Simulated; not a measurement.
# Phonons of Ca₃TlN under compression and expansion

Ca₃TlN, cubic, space group Pm3̄m (No. 221); a = 4.875 Å. Phonons computed with PBEsol in the unnamed code at this volume V and at 0.97 and 1.03 V.

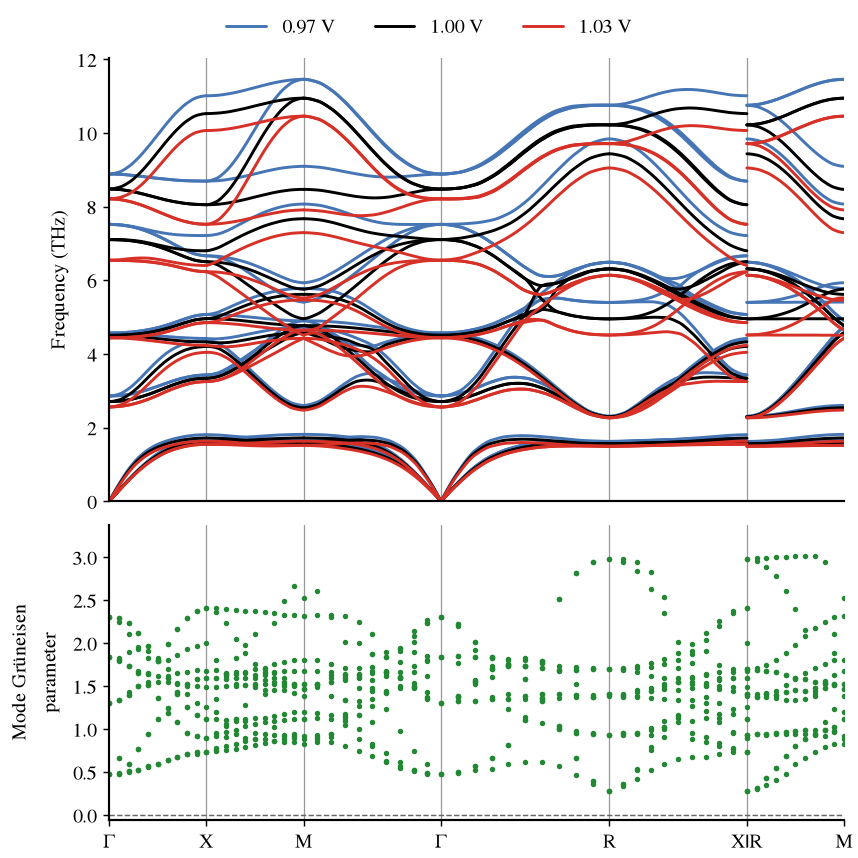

From 97 to 103 % of the volume the highest frequency goes from 11.46 THz to 10.46 THz. Every branch softens as the crystal expands. The lower panel gives the mode Grüneisen parameters, −d ln ω / d ln V, one dot for each branch and wavevector. Their median on this path is 1.46.

The structure is taken as given: this run doesn't tell whether it is the form that the compound takes at room conditions.

Wall times in the study that this comes from, which may hold more runs than are used here (unnamed code, PBEsol, Ca3TlN, 5 atoms, cutoff 420 eV), all on 4 threads of Arm Neoverse V1, shared host:

| run | k-mesh | q-mesh | runs | wall time |
| --- | --- | --- | --- | --- |
| SCF | 4×4×4 | – | 1 | 1 s |
| cell relaxation | 8×8×8 | – | 2 | 6.5 to 10 s each |
| DFPT phonons | 8×8×8 | – | 1 | 61 s |
| DFPT phonons | 8×8×8 | 2×2×2 | 3 | 4.6 to 4.7 min each |
| SCF | 8×8×8 | – | 2 | 2.4 to 2.5 s each |
